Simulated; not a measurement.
Sc: atomic calculation

The neutral scandium atom in the configuration [Ar] 3d1 4s2 (open shells shared over both j by 2j + 1). Computed at this level: Dirac Kohn-Sham, LDA (Slater exchange, Perdew-Wang correlation), spin-unpolarised, spherical densities, point nucleus (the in-house radial solver).

### Input file
```
Z 21
configuration [Ar] 3d1 4s2
relativity Dirac
functional lda,pw
spin unpolarised
j_filling average
nucleus point
c 137.035999084
```

Energies in input and log are in hartree, lengths in bohr.

Hardware: 1 CPU thread, shared host.

### The program's output
```
1s1/2   1   2.0000        -161.12616855
2s1/2   1   2.0000         -17.37722919
2p1/2   1   2.0000         -14.36961619
2p3/2   1   4.0000         -14.19950633
3s1/2   1   2.0000          -2.01040474
3p1/2   1   2.0000          -1.24604347
3p3/2   1   4.0000          -1.22707036
3d3/2   1   0.4000          -0.12662325
3d5/2   1   0.6000          -0.12549509
4s1/2   1   2.0000          -0.15773490
Etot -762.326124484885
Ekin 768.5682346182418
Encl -1813.6904229668621
Eh 319.9057626671107
Exc -37.10969880337546
err 1.4352742032397826e-09
it 13
```

### Orbitals

| orbital | occupation | energy (eV) | ⟨r⟩ (bohr) | outer maximum (bohr) |
| --- | --- | --- | --- | --- |
| 1s | 2 | −4384.5 | 0.07320 | 0.0479 |
| 2s | 2 | −472.858 | 0.3444 | 0.284 |
| 2p1/2 | 2 | −391.017 | 0.3064 | 0.231 |
| 2p3/2 | 4 | −386.388 | 0.3090 | 0.233 |
| 3s | 2 | −54.706 | 1.077 | 0.926 |
| 3p1/2 | 2 | −33.907 | 1.165 | 0.962 |
| 3p3/2 | 4 | −33.390 | 1.173 | 0.969 |
| 4s | 2 | −4.292 | 3.686 | 3.07 |
| 3d3/2 | 0.4 | −3.446 | 1.851 | 1.09 |
| 3d5/2 | 0.6 | −3.415 | 1.858 | 1.10 |

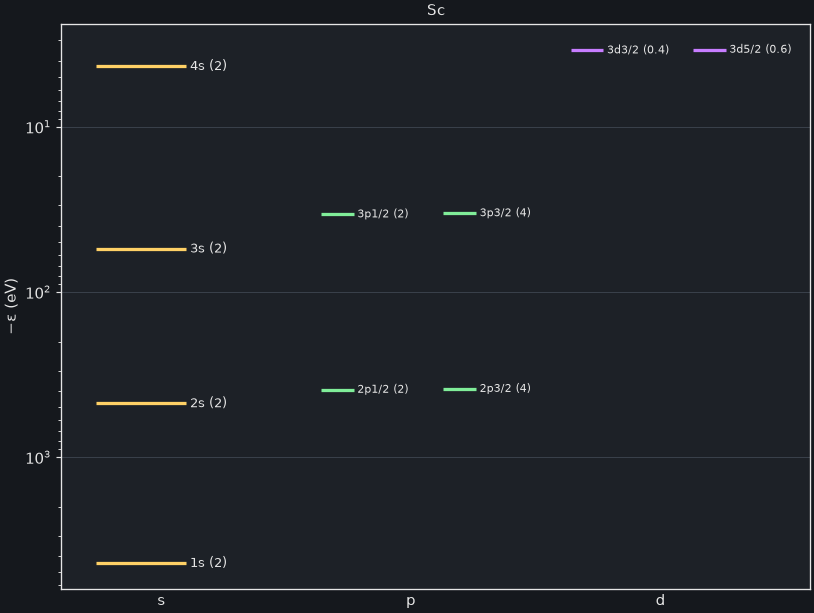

Figure 1. All occupied levels, on a logarithmic scale of binding energy, are drawn by angular momentum (occupations in brackets, the lower j at the left of each column). The highest occupied level is 3d5/2 at −3.41 eV. The highest 5 occupied levels, from the top down, are 3d5/2 (−3.41 eV), 3d3/2 (−3.45 eV), 4s (−4.29 eV), 3p3/2 (−33.4 eV), 3p1/2 (−33.9 eV). Spin-orbit splittings: 3d 0.0307 eV, 3p 0.516 eV, 2p 4.63 eV.

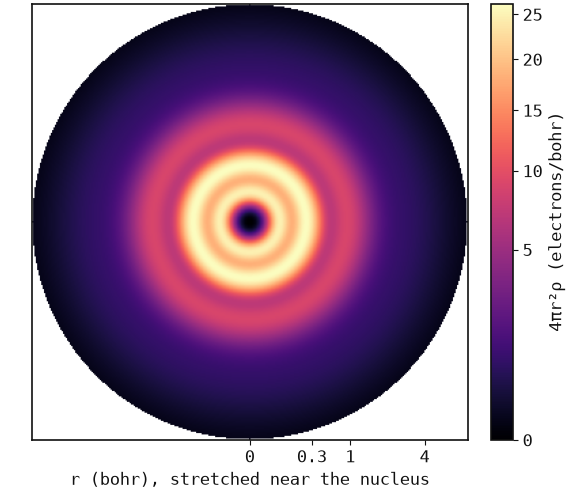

Figure 2. The radial density 4πr²ρ as a disc about the nucleus, with the radius drawn as r to the power 0.4. There are 3 maxima, at r = 0.0505, 0.240 and 0.928 bohr, parted by minima at 0.116 and 0.612 bohr, inside which lie 2.2 and 10.4 electrons. The configuration has 4 principal shells, so not every shell has a maximum of its own.

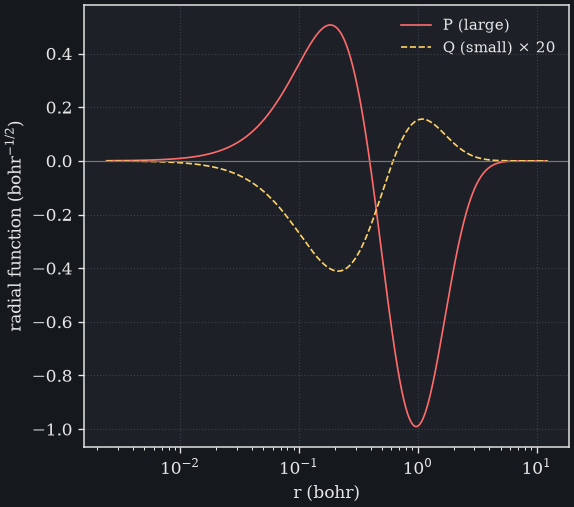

Figure 3. The large and small radial components of one occupied spinor. It is 3p3/2. The spinor has κ = −2: the large component has l = 1 and 1 radial node (r = 0.394 bohr), the small one has l = 2. The small component carries 0.016 % of the norm; ⟨r⟩ = 1.17 bohr and the eigenvalue is −33.4 eV. The nodes of P give n − l − 1 and its extent picks the shell; Q has as many nodes as P for κ < 0 and one more for κ > 0.

### Results in brief

| quantity | value |
| --- | --- |
| outcome | converged |
| total energy | −762.326124 hartree |
| kinetic energy | 768.568235 hartree |
| electron–nucleus energy | −1813.6904 hartree |
| Hartree energy | 319.905763 hartree |
| exchange–correlation energy | −37.109699 hartree |
| radius at density 0.001 e/bohr³ | 4.95 bohr |
| SCF iterations | 13 |

Run time: the run behind this took 0.09 s (wall time) on one thread (processor not recorded).
